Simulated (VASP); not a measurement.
# Electron bands of Sb₂Se₃

Antimonselite (Sb₂Se₃) in the orthorhombic space group Pnma; a = 11.552 Å, b = 3.958 Å and c = 11.195 Å. The plot shows bands calculated in VASP with the LDA functional (2 × 6 × 2 k-points). Dots are the computed points. Zero is the top of the valence band.

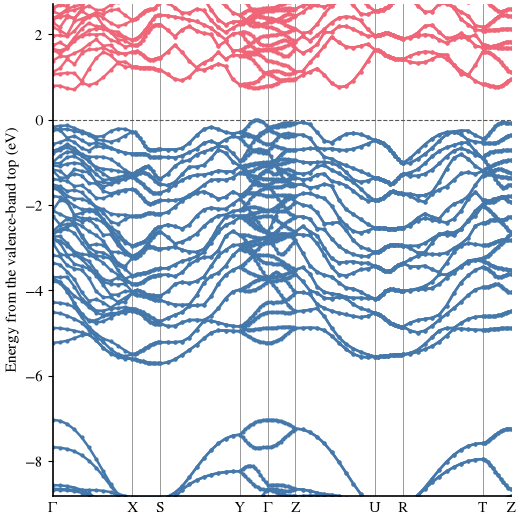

Along this path the valence-band top lies between Γ and Y (about 36 % of the way from Γ) and the conduction-band bottom between Γ and X (about 27 % of the way from Γ). That makes an indirect gap of 0.71 eV. Vertical transitions start at 0.75 eV, between Γ and Y (about 36 % of the way from Γ). The uppermost set of filled bands, 36 in number, spans 5.7 eV on these lines. The run leaves out spin–orbit coupling, which for Sb splits and shifts bands noticeably.

| point | highest filled (eV) | lowest empty (eV) | difference (eV) |
| --- | --- | --- | --- |
| Γ | −0.17 | 0.79 | 0.97 |
| X | −0.28 | 1.24 | 1.53 |
| S | −0.70 | 1.16 | 1.86 |
| Y | −0.30 | 0.82 | 1.12 |
| Z | −0.09 | 0.94 | 1.03 |
| U | −0.49 | 1.64 | 2.12 |
| R | −1.02 | 1.41 | 2.43 |
| T | −0.44 | 0.83 | 1.27 |

Measured cost: 4.5 min on 8 MPI ranks of Intel Xeon 6975P-C (Granite Rapids), shared host (VASP, SCF and bands, LDA, Sb2Se3, 20 atoms, k-mesh 2×6×2, cutoff 400 eV).
